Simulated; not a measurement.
**Geometry relaxation of Al24Si (part 1 of 2)**

- system: Al24Si (slab, 25 atoms in the cell)
- method: DFT PBE+D3(BJ), scalar-relativistic, plane waves, PAW, no spin polarisation

The structure derives from an entry of the Crystallography Open Database. The input holds or restrains some coordinates. Forces given for the steps count only the free coordinates. It belongs to a series of runs on one base structure; here: Si at the far end of a hop. Figures and captions count atoms from 1; the log counts them from 0 in places.

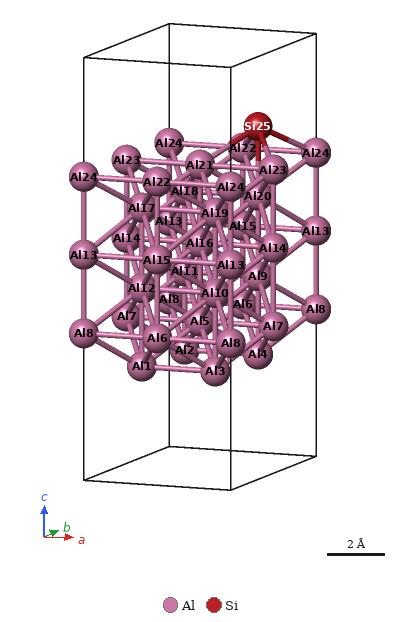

**Figure 1.** The input geometry (ball-and-stick view of the cell of the calculation, with the vacuum cut short, seen slightly off an axis; atoms are numbered from 1 in the order of the input). An atom can appear more than once, as a periodic image.

## Input
```yaml
crystal:
  lattice:
    - [5.6324246406, 0.0, 0.0]
    - [0.0, 7.9654513158, 0.0]
    - [0.0, 0.0, 26.0405308008]
  atoms:
    - { symbol: Al, position: [0.25, 0.25, 0.3264142373] }
    - { symbol: Al, position: [0.25, 0.75, 0.3264142373] }
    - { symbol: Al, position: [0.75, 0.25, 0.3264142373] }
    - { symbol: Al, position: [0.75, 0.75, 0.3264142373] }
    - { symbol: Al, position: [0.5, 0.5, 0.3804878724] }
    - { symbol: Al, position: [0.5, 0.0, 0.3804878724] }
    - { symbol: Al, position: [0.0, 0.5, 0.3804878724] }
    - { symbol: Al, position: [0.0, 0.0, 0.3804878724] }
    - { symbol: Al, position: [0.75, 0.75, 0.4345615075] }
    - { symbol: Al, position: [0.75, 0.25, 0.4345615075] }
    - { symbol: Al, position: [0.25, 0.75, 0.4345615075] }
    - { symbol: Al, position: [0.25, 0.25, 0.4345615075] }
    - { symbol: Al, position: [0.0, 0.0, 0.4891298243] }
    - { symbol: Al, position: [0.0, 0.5, 0.4891298243] }
    - { symbol: Al, position: [0.5, 0.0, 0.4891298243] }
    - { symbol: Al, position: [0.5, 0.5, 0.4891298243] }
    - { symbol: Al, position: [0.25, 0.25, 0.5457253674] }
    - { symbol: Al, position: [0.25, 0.75, 0.5457253674] }
    - { symbol: Al, position: [0.75, 0.25, 0.5457253674] }
    - { symbol: Al, position: [0.75, 0.75, 0.5457253674] }
    - { symbol: Al, position: [0.5, 0.5, 0.5967133528] }
    - { symbol: Al, position: [0.5, 0.0, 0.5967133528] }
    - { symbol: Al, position: [0.0, 0.5, 0.5967133528] }
    - { symbol: Al, position: [0.0, 0.0, 0.5967133528] }
    - { symbol: Si, position: [0.7499360469, 0.7500773373, 0.6413501756] }
basis:
  ecutwfc: 420
kpoints:
  mp_grid: { grid: [5, 4, 1] }
hamiltonian:
  xc: pbe
  dispersion: d3bj
scf:
  occupations: { method: gaussian, width: 0.1 }
output:
  forces: true
  eigenvalues: true
  write_density: true
  write_potential: true
  elf: true
  volumetric_format: npy
relax:
  adjacent_minimum: "off"
  f_tol: 0.02
  max_steps: 70
  constraints: [{ sites: [0, 1, 2, 3, 4, 5, 6, 7, 8, 9, 10, 11] }]
efield:
  axis: 3
  dipole_correction: true
  ramp_width: 0.04
```

Run as:
```bash
dft run input.yaml --threads 4 --pin off --max-ram 10240MiB --backend cpu --events-out ev --progress --plain --runs-dir out
```

## Log
```
Engine: dft, x86_64-unknown-linux-gnu
Pseudopotentials: kind: paw
Pseudopotential: Al, paw, valence charge 3, recommended cutoff 420 eV (normal), Al.paw
Pseudopotential: Si, paw, valence charge 4, recommended cutoff 420 eV (normal), Si.paw
Functional definition: PBE
  parameter kappa = 0.804
  parameter beta = 0.06672455060314922
  exchange = pbe_x(kappa = kappa, mu = beta*pi^2/3)
  correlation = pbe_c(beta = beta)
Crystal: 25 atoms, lattice volume = 1168.303 Å³
Basis set: ecut = 420 eV, 22887 PW (Γ), exchange–correlation on 80×108×360 points (8 copies of the dense FFT grid, shifted against one another)
Bands: 63, of which v1, the nominal top of the filled ones, is band 38 counted from 1 (37 counted from 0)
Symmetry: 1 space group operations
Space group: P1 (ITA 1), of the structure as read, at distance tolerance 1.1e-4 Å
k-points: 11 of 20 (time reversal used)
Non-local potential: Al, projectors of the file, l = 0: 2, l = 1: 2, l = 2: 1
Non-local potential: Si, projectors of the file, l = 0: 2, l = 1: 2, l = 2: 2
PAW form: soft (Blöchl's): semilocal exchange-correlation on the pseudo side does not see the compensation charge
PAW one-centre angular grid: Al, 110 points (default); XC on 64 Gauss nodes
PAW one-centre angular grid: Si, 110 points (default); XC on 64 Gauss nodes
Initial density: superposition of atomic densities (neutral atoms: chi_scale 0, normalization atom), corrected by the library's trained network
Initial wavefunctions: pseudopotential atomic-orbital guess
Functional: x = pbe(κ = 0.804, μ = 0.2195149727645171), c = pbe(β = 0.06672455060314922)
SCF iter   1: F=—  HF=-13536.235905 eV  |F-HF|=—  |Δ(HF+E_count)|=         —  Δρ=1.49e-3  dr2=6.79e-2  ethr=1.77e-3  p=-0.078 e·Å  D=-1.20e-2 V/Å  ΔV_dip=0.31 eV  dr2_dipole=1.48e-3  V_vac-E_F(+/−)=4.30/3.98 eV  ⟨swp⟩=10.3  Hψ=4456  notcnv=0  defer=9
efield: sawtooth ramp at fractional position 0.9639 (placed from the atoms, in the widest stretch of the axis that holds none; the zero of the levels goes with the place), width 0.0400; the density the first Hamiltonian is built on has a dipole p = -0.078 e·Å; the dipole correction subtracts the counter field D = -1.20e-2 V/Å, which shifts the + side's vacuum level by +0.31 eV against the − side's; the planar-averaged density in the ramp window peaks in size at 3.8e-6 e/Å³
preconditioner: auto → LDOS  [metal: Δε(μ)=0.016 eV  Ē_g=6.317 eV  σ=0.100 eV  W_gap=0.09  n_scr=108 (ndim 8)  ℏωp=9.5 eV  f_vac=0.537  D(μ)=12.35/eV (n_scr^D=46)  β→1.0]
SCF iter   2: F=—  HF=-13536.230028 eV  |F-HF|=—  |Δ(HF+E_count)|=   5.88e-3  Δρ=4.99e-4  dr2=9.95e-3  ethr=8.94e-5  p=-0.102 e·Å  D=-1.58e-2 V/Å  ΔV_dip=0.41 eV  dr2_dipole=2.46e-3  V_vac-E_F(+/−)=4.37/3.96 eV  ⟨swp⟩=2.1  Hψ=1170  notcnv=0  defer=36
SCF iter   3: F=—  HF=-13536.231140 eV  |F-HF|=—  |Δ(HF+E_count)|=   1.11e-3  Δρ=1.64e-4  dr2=1.17e-3  ethr=1.31e-5  p=-0.100 e·Å  D=-1.55e-2 V/Å  ΔV_dip=0.40 eV  dr2_dipole=2.55e-5  V_vac-E_F(+/−)=4.37/3.97 eV  ⟨swp⟩=2.2  Hψ=965  notcnv=0  defer=36
SCF iter   4: F=—  HF=-13536.231074 eV  |F-HF|=—  |Δ(HF+E_count)|=   6.63e-5  Δρ=6.54e-5  dr2=2.54e-4  ethr=1.54e-6  p=-0.101 e·Å  D=-1.56e-2 V/Å  ΔV_dip=0.41 eV  dr2_dipole=3.27e-5  V_vac-E_F(+/−)=4.37/3.96 eV  ⟨swp⟩=2.5  Hψ=991  notcnv=0  defer=36
SCF iter   5: F=—  HF=-13536.231064 eV  |F-HF|=—  |Δ(HF+E_count)|=   9.98e-6  Δρ=2.47e-5  dr2=3.91e-5  ethr=3.34e-7  p=-0.101 e·Å  D=-1.57e-2 V/Å  ΔV_dip=0.41 eV  dr2_dipole=1.18e-5  V_vac-E_F(+/−)=4.37/3.96 eV  ⟨swp⟩=2.4  Hψ=862  notcnv=0  defer=36
SCF iter   6: F=-13536.231063 eV  HF=-13536.231064 eV  |F-HF|=1.69e-6  |Δ(HF+E_count)|=   6.41e-7  Δρ=7.91e-6  dr2=3.03e-6  ethr=1.32e-8  p=-0.101 e·Å  D=-1.57e-2 V/Å  ΔV_dip=0.41 eV  dr2_dipole=2.01e-7  V_vac-E_F(+/−)=4.37/3.96 eV  ⟨swp⟩=42.0  Hψ=8347  notcnv=0
SCF 1 converged in 6 iterations: F = -13536.231063 eV  dr2 = 3.03e-6
  Residual-converged pass: ⟨swp⟩=1.1  Hψ=738  notcnv=0  max |occ|·‖R‖ = 7.0e-9 eV (tolerance 1.0e-8 eV)  dr2=3.03e-6  dr2_onsite=3.66e-8  max |Δocc| = 8.7e-11
  greatest PAW one-centre occupation: 0.690 electrons in one spin orbital (limit 2), on the Si atom at site 24 (counted from 0), in its partial waves of l = 0
relax step   1: F+E_penalty+E_count = -13536.23106269 eV  Δ(F+E_penalty+E_count) = +0.000e0 eV  max|allowed force component| = 7.500e-1 eV/Å  Δτ_max = 0.0000 Å  (6 SCF iters, dr2 threshold 1.00e-5 eV, accepted)
Initial density: handed on by an earlier stage of this run
Initial wavefunctions: those handed on with the density
iter 1 solved again at ethr=1.73e-4 eV; its pass at ethr=3.10e-3 eV (dr2=1.32e-1 eV) is discarded
SCF iter   1: F=—  HF=-13536.395683 eV  |F-HF|=—  |Δ(HF+E_count)|=         —  Δρ=1.67e-3  dr2=1.20e-1  ethr=1.73e-4  p=-0.101 e·Å  D=-1.57e-2 V/Å  ΔV_dip=0.41 eV  dr2_dipole=2.74e-5  V_vac-E_F(+/−)=4.36/3.95 eV  ⟨swp⟩=1.0  Hψ=2470  notcnv=0  defer=168
efield: sawtooth ramp at fractional position 0.9639 (handed on by an earlier solve), width 0.0400; the density the first Hamiltonian is built on has a dipole p = -0.101 e·Å; the dipole correction subtracts the counter field D = -1.57e-2 V/Å, which shifts the + side's vacuum level by +0.41 eV against the − side's; the planar-averaged density in the ramp window peaks in size at 5.5e-8 e/Å³
preconditioner: auto → LDOS  [metal: Δε(μ)=0.004 eV  Ē_g=6.299 eV  σ=0.100 eV  W_gap=0.02  n_scr=108 (ndim 8)  ℏωp=9.5 eV  f_vac=0.536  D(μ)=12.56/eV (n_scr^D=54)  β→1.0]
SCF iter   2: F=—  HF=-13536.377180 eV  |F-HF|=—  |Δ(HF+E_count)|=   1.85e-2  Δρ=5.91e-4  dr2=1.00e-2  ethr=1.58e-4  p=-0.088 e·Å  D=-1.36e-2 V/Å  ΔV_dip=0.35 eV  dr2_dipole=3.38e-5  V_vac-E_F(+/−)=4.33/3.98 eV  ⟨swp⟩=2.5  Hψ=1053  notcnv=0  defer=168
SCF iter   3: F=—  HF=-13536.377195 eV  |F-HF|=—  |Δ(HF+E_count)|=   1.50e-5  Δρ=2.03e-4  dr2=2.11e-3  ethr=1.32e-5  p=-0.082 e·Å  D=-1.27e-2 V/Å  ΔV_dip=0.33 eV  dr2_dipole=3.57e-5  V_vac-E_F(+/−)=4.31/3.98 eV  ⟨swp⟩=2.2  Hψ=1053  notcnv=0  defer=168
SCF iter   4: F=—  HF=-13536.376942 eV  |F-HF|=—  |Δ(HF+E_count)|=   2.53e-4  Δρ=5.53e-5  dr2=1.80e-4  ethr=2.78e-6  p=-0.083 e·Å  D=-1.28e-2 V/Å  ΔV_dip=0.33 eV  dr2_dipole=1.80e-6  V_vac-E_F(+/−)=4.31/3.98 eV  ⟨swp⟩=2.5  Hψ=1019  notcnv=0  defer=168
SCF iter   5: F=-13536.376935 eV  HF=-13536.376940 eV  |F-HF|=4.95e-6  |Δ(HF+E_count)|=   2.26e-6  Δρ=1.46e-5  dr2=1.08e-5  ethr=4.63e-8  p=-0.082 e·Å  D=-1.27e-2 V/Å  ΔV_dip=0.33 eV  dr2_dipole=1.13e-7  V_vac-E_F(+/−)=4.31/3.98 eV  ⟨swp⟩=30.0  Hψ=8708  notcnv=0
SCF 2 converged in 5 iterations: F = -13536.376935 eV  dr2 = 1.08e-5
  greatest PAW one-centre occupation: 0.683 electrons in one spin orbital (limit 2), on the Si atom at site 24 (counted from 0), in its partial waves of l = 0
relax step   2: F+E_penalty+E_count = -13536.37693496 eV  Δ(F+E_penalty+E_count) = -1.459e-1 eV  max|allowed force component| = 1.420e-1 eV/Å  Δτ_max = 0.1338 Å  (5 SCF iters, dr2 threshold 3.52e-5 eV, accepted)
SCF iter   1: F=—  HF=-13536.419306 eV  |F-HF|=—  |Δ(HF+E_count)|=         —  Δρ=1.30e-3  dr2=7.08e-2  ethr=1.18e-3  p=-0.082 e·Å  D=-1.27e-2 V/Å  ΔV_dip=0.33 eV  dr2_dipole=1.86e-5  V_vac-E_F(+/−)=4.30/3.97 eV  ⟨swp⟩=3.9  Hψ=1718  notcnv=0  defer=162
efield: sawtooth ramp at fractional position 0.9639 (handed on by an earlier solve), width 0.0400; the density the first Hamiltonian is built on has a dipole p = -0.082 e·Å; the dipole correction subtracts the counter field D = -1.27e-2 V/Å, which shifts the + side's vacuum level by +0.33 eV against the − side's; the planar-averaged density in the ramp window peaks in size at 7.4e-8 e/Å³
preconditioner: auto → LDOS  [metal: Δε(μ)=0.019 eV  Ē_g=6.280 eV  σ=0.100 eV  W_gap=0.10  n_scr=108 (ndim 8)  ℏωp=9.5 eV  f_vac=0.535  D(μ)=12.26/eV (n_scr^D=46)  β→1.0]
SCF iter   2: F=—  HF=-13536.409382 eV  |F-HF|=—  |Δ(HF+E_count)|=   9.92e-3  Δρ=3.83e-4  dr2=9.25e-3  ethr=9.32e-5  p=-0.078 e·Å  D=-1.21e-2 V/Å  ΔV_dip=0.32 eV  dr2_dipole=1.73e-3  V_vac-E_F(+/−)=4.30/3.99 eV  ⟨swp⟩=3.1  Hψ=1260  notcnv=0  defer=157
SCF iter   3: F=—  HF=-13536.409267 eV  |F-HF|=—  |Δ(HF+E_count)|=   1.15e-4  Δρ=1.36e-4  dr2=1.14e-3  ethr=1.22e-5  p=-0.074 e·Å  D=-1.14e-2 V/Å  ΔV_dip=0.30 eV  dr2_dipole=2.54e-4  V_vac-E_F(+/−)=4.28/3.98 eV  ⟨swp⟩=2.1  Hψ=803  notcnv=0  defer=157
SCF iter   4: F=—  HF=-13536.409449 eV  |F-HF|=—  |Δ(HF+E_count)|=   1.82e-4  Δρ=5.18e-5  dr2=9.22e-5  ethr=1.50e-6  p=-0.075 e·Å  D=-1.16e-2 V/Å  ΔV_dip=0.30 eV  dr2_dipole=1.08e-6  V_vac-E_F(+/−)=4.29/3.98 eV  ⟨swp⟩=2.0  Hψ=887  notcnv=0  defer=157
SCF iter   5: F=—  HF=-13536.409439 eV  |F-HF|=—  |Δ(HF+E_count)|=   9.27e-6  Δρ=9.40e-6  dr2=3.44e-6  ethr=1.21e-7  p=-0.074 e·Å  D=-1.15e-2 V/Å  ΔV_dip=0.30 eV  dr2_dipole=2.52e-7  V_vac-E_F(+/−)=4.28/3.98 eV  ⟨swp⟩=2.5  Hψ=966  notcnv=0  defer=157
SCF iter   6: F=-13536.409441 eV  HF=-13536.409441 eV  |F-HF|=1.23e-7  |Δ(HF+E_count)|=   1.83e-6  Δρ=3.01e-6  dr2=3.27e-7  ethr=1.66e-9  p=-0.074 e·Å  D=-1.14e-2 V/Å  ΔV_dip=0.30 eV  dr2_dipole=6.88e-11  V_vac-E_F(+/−)=4.28/3.98 eV  ⟨swp⟩=28.8  Hψ=7628  notcnv=0
SCF 3 converged in 6 iterations: F = -13536.409441 eV  dr2 = 3.27e-7
  greatest PAW one-centre occupation: 0.679 electrons in one spin orbital (limit 2), on the Si atom at site 24 (counted from 0), in its partial waves of l = 0
relax step   3: F+E_penalty+E_count = -13536.40944134 eV  Δ(F+E_penalty+E_count) = -3.251e-2 eV  max|allowed force component| = 6.953e-2 eV/Å  Δτ_max = 0.1364 Å  (6 SCF iters, dr2 threshold 1.26e-6 eV, accepted)
SCF iter   1: F=—  HF=-13536.413119 eV  |F-HF|=—  |Δ(HF+E_count)|=         —  Δρ=3.38e-4  dr2=3.81e-3  ethr=8.28e-5  p=-0.074 e·Å  D=-1.14e-2 V/Å  ΔV_dip=0.30 eV  dr2_dipole=1.76e-4  V_vac-E_F(+/−)=4.28/3.99 eV  ⟨swp⟩=2.0  Hψ=1423  notcnv=0  defer=158
efield: sawtooth ramp at fractional position 0.9639 (handed on by an earlier solve), width 0.0400; the density the first Hamiltonian is built on has a dipole p = -0.074 e·Å; the dipole correction subtracts the counter field D = -1.14e-2 V/Å, which shifts the + side's vacuum level by +0.30 eV against the − side's; the planar-averaged density in the ramp window peaks in size at 3.5e-8 e/Å³
preconditioner: auto → LDOS  [metal: Δε(μ)=0.039 eV  Ē_g=6.285 eV  σ=0.100 eV  W_gap=0.22  n_scr=108 (ndim 8)  ℏωp=9.5 eV  f_vac=0.536  D(μ)=12.70/eV (n_scr^D=54)  β→1.0]
SCF iter   2: F=—  HF=-13536.412286 eV  |F-HF|=—  |Δ(HF+E_count)|=   8.33e-4  Δρ=1.07e-4  dr2=4.15e-4  ethr=5.01e-6  p=-0.075 e·Å  D=-1.17e-2 V/Å  ΔV_dip=0.30 eV  dr2_dipole=9.77e-5  V_vac-E_F(+/−)=4.28/3.98 eV  ⟨swp⟩=2.3  Hψ=1144  notcnv=0  defer=158
SCF iter   3: F=—  HF=-13536.412351 eV  |F-HF|=—  |Δ(HF+E_count)|=   6.51e-5  Δρ=3.10e-5  dr2=5.49e-5  ethr=5.47e-7  p=-0.076 e·Å  D=-1.17e-2 V/Å  ΔV_dip=0.31 eV  dr2_dipole=8.96e-6  V_vac-E_F(+/−)=4.29/3.98 eV  ⟨swp⟩=2.3  Hψ=995  notcnv=0  defer=158
SCF iter   4: F=—  HF=-13536.412575 eV  |F-HF|=—  |Δ(HF+E_count)|=   2.25e-4  Δρ=1.03e-5  dr2=4.78e-6  ethr=7.22e-8  p=-0.076 e·Å  D=-1.18e-2 V/Å  ΔV_dip=0.31 eV  dr2_dipole=2.31e-7  V_vac-E_F(+/−)=4.29/3.98 eV  ⟨swp⟩=2.3  Hψ=976  notcnv=0  defer=158
SCF iter   5: F=—  HF=-13536.412576 eV  |F-HF|=—  |Δ(HF+E_count)|=   4.78e-7  Δρ=2.76e-6  dr2=4.09e-7  ethr=6.29e-9  p=-0.076 e·Å  D=-1.18e-2 V/Å  ΔV_dip=0.31 eV  dr2_dipole=1.29e-7  V_vac-E_F(+/−)=4.29/3.98 eV  ⟨swp⟩=2.4  Hψ=1034  notcnv=0  defer=158
SCF iter   6: F=-13536.412576 eV  HF=-13536.412576 eV  |F-HF|=5.27e-8  |Δ(HF+E_count)|=   8.00e-8  Δρ=7.28e-7  dr2=1.94e-8  ethr=1.32e-10  p=-0.076 e·Å  D=-1.18e-2 V/Å  ΔV_dip=0.31 eV  dr2_dipole=3.62e-9  V_vac-E_F(+/−)=4.29/3.98 eV  ⟨swp⟩=25.5  Hψ=6743  notcnv=0
SCF 4 converged in 6 iterations: F = -13536.412576 eV  dr2 = 1.94e-8
  greatest PAW one-centre occupation: 0.680 electrons in one spin orbital (limit 2), on the Si atom at site 24 (counted from 0), in its partial waves of l = 0
relax step   4: F+E_penalty+E_count = -13536.41257591 eV  Δ(F+E_penalty+E_count) = -3.135e-3 eV  max|allowed force component| = 1.726e-2 eV/Å  Δτ_max = 0.0367 Å  (6 SCF iters, accepted)
```

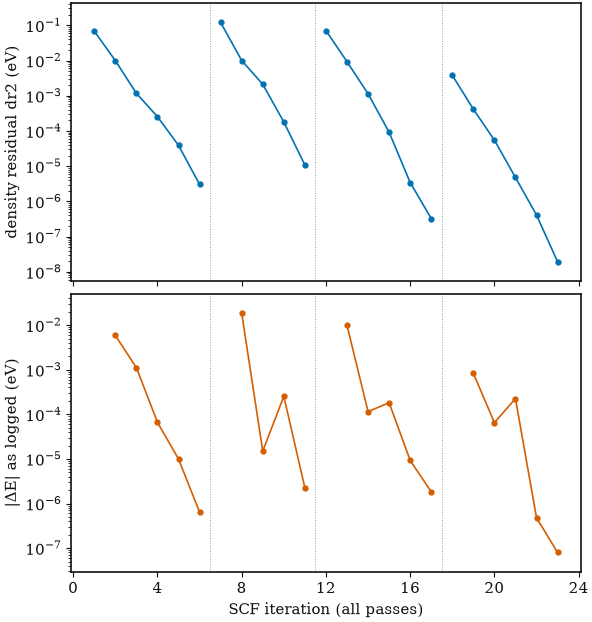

**Figure 2.** Convergence of the self-consistent field: density residual dr2 and size of the energy change against the SCF iteration. The dotted lines part the SCF passes of the relaxation: geometry steps, rejected trials and re-solves on a re-selected basis. The passes take 6, 5, 6 and 6 iterations.

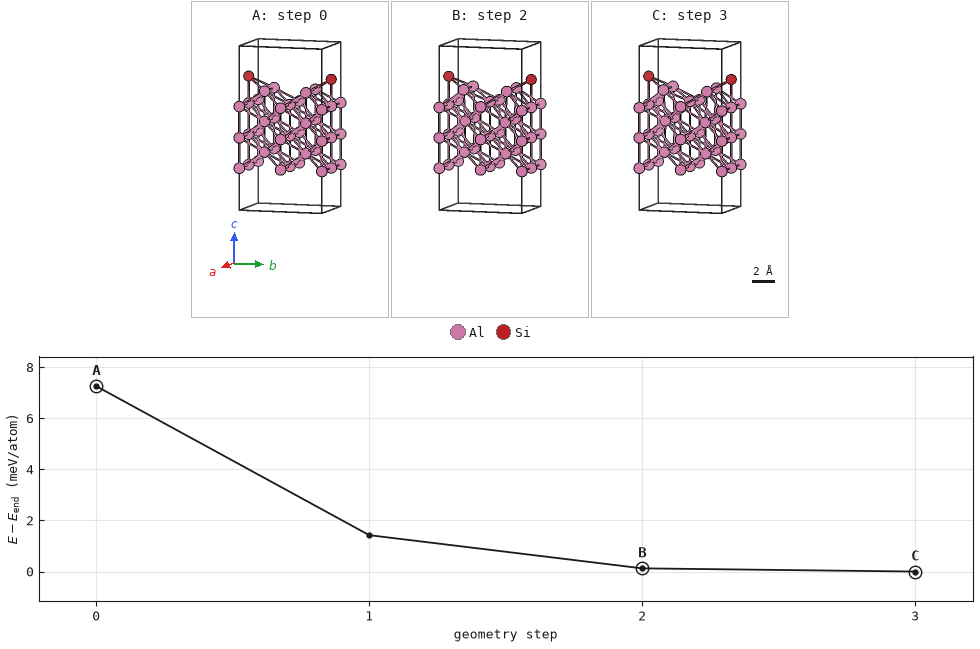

**Figure 3.** Frames of the restrained relaxation (ball-and-stick view of the cell of the calculation, with the vacuum cut short (origin shifted), seen slightly off an axis) above the curves, on which the letters mark them (the first geometry is step 0 here and step 1 in the log).

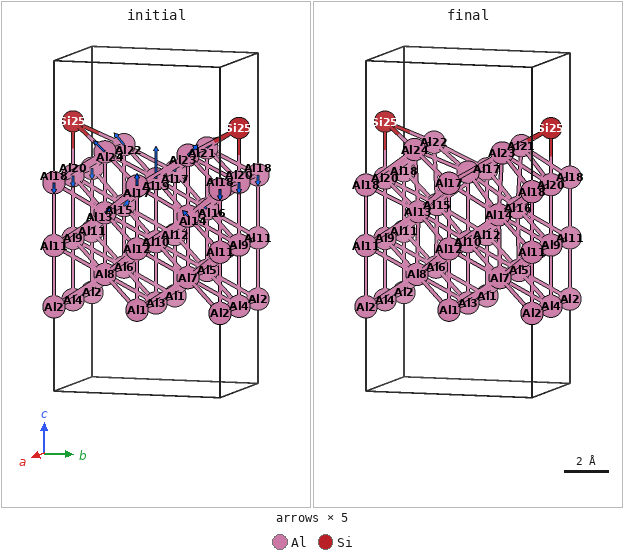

**Figure 4.** Before (left) and after (right) the restrained relaxation, at one scale (ball-and-stick view of the cell of the calculation, with the vacuum cut short (origin shifted), seen slightly off an axis). The blue arrows give the displacements, magnified 5 times. After 3 geometry steps the energy has fallen by 7.3 meV per atom. Largest force component: 0.75 eV/Å at the start, 0.017 eV/Å at the end. The atom that moves furthest is Al19 (0.31 Å). Largest moves by element: Al 0.31 Å, Si 0.01 Å. The lattice vectors keep their values. Among the contacts that change: Al10–Al19 2.895 → 3.202 Å, Al12–Al17 2.895 → 3.019 Å, Al21–Si25 2.702 → 2.587 Å, Al11–Al18 2.895 → 2.785 Å. Among the angles that change: Al21–Si25–Al23 62.8° → 67.3°, Al21–Si25–Al24 129.0° → 132.4°. (Atoms are counted from 1 in the order of the input.)

The PBE+D3(BJ) relaxation behind this (25 atoms in its input) took 69 s of wall time on 4 threads of Intel Xeon Platinum 8488C (Sapphire Rapids), with a peak memory of 2.1 GiB. The host was shared, and the program was a development build.
